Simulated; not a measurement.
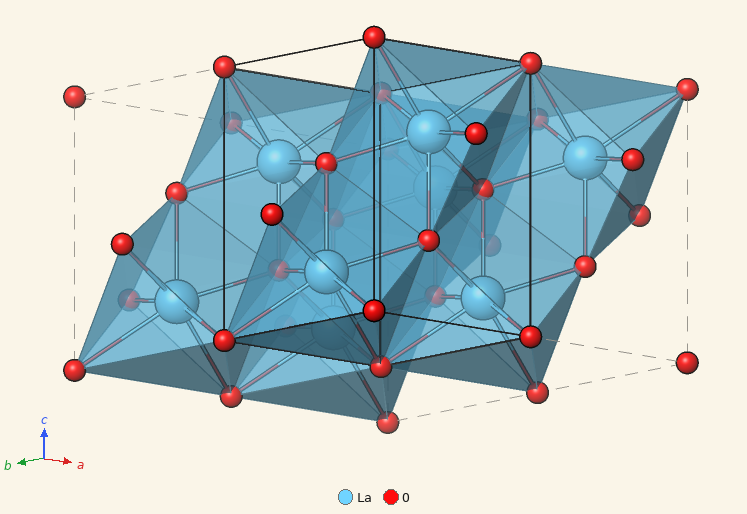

Polyhedral representation of a periodic structure, projected from a general direction. A 2×2×1 array of cells is drawn; the simulation cell has the solid edges. Some atoms of the next cells are drawn as well.

The program read this input:
```yaml
crystal:
  lattice:
    - [3.8563995137, 0.0, 0.0]
    - [-1.9281997569, 3.339739946, 0.0]
    - [0.0, 0.0, 6.280728857]
  atoms:
    - { symbol: La, position: [0.6666666667, 0.3333333333, 0.7535738733] }
    - { symbol: La, position: [0.3333333333, 0.6666666667, 0.2464261267] }
    - { symbol: O, position: [0.6666666667, 0.3333333333, 0.3569518441] }
    - { symbol: O, position: [0.3333333333, 0.6666666667, 0.6430481559] }
    - { symbol: O, position: [0.0, 0.0, 0.0] }
kpoints:
  mp_grid: { grid: [6, 6, 4] }
hamiltonian:
  xc: r2scan
scf:
  occupations: { method: fixed }
dielectric: {}
```

Setup: DFT, r2SCAN, plane waves, PAW; a cutoff energy of 500 eV, a 6×6×4 grid in reciprocal space, no spin polarisation.

Is it conducting or gapped at this level?

An insulator at this level, with a gap of 4.27 eV, indirect; the smallest direct gap is 4.34 eV.

Estimate ε∞.

ε∞ averages 4.4.

Provenance: a structure listed in the Materials Project. The cell was then strained or its atoms displaced on purpose. The program was used for an electronic-structure calculation on it.

The run behind this (5 atoms in its input) took 19 s of wall time on one NVIDIA H100 GPU, with 2 threads of AMD EPYC 7R13 (Zen 3). The host was shared with other jobs. The program was a development build.
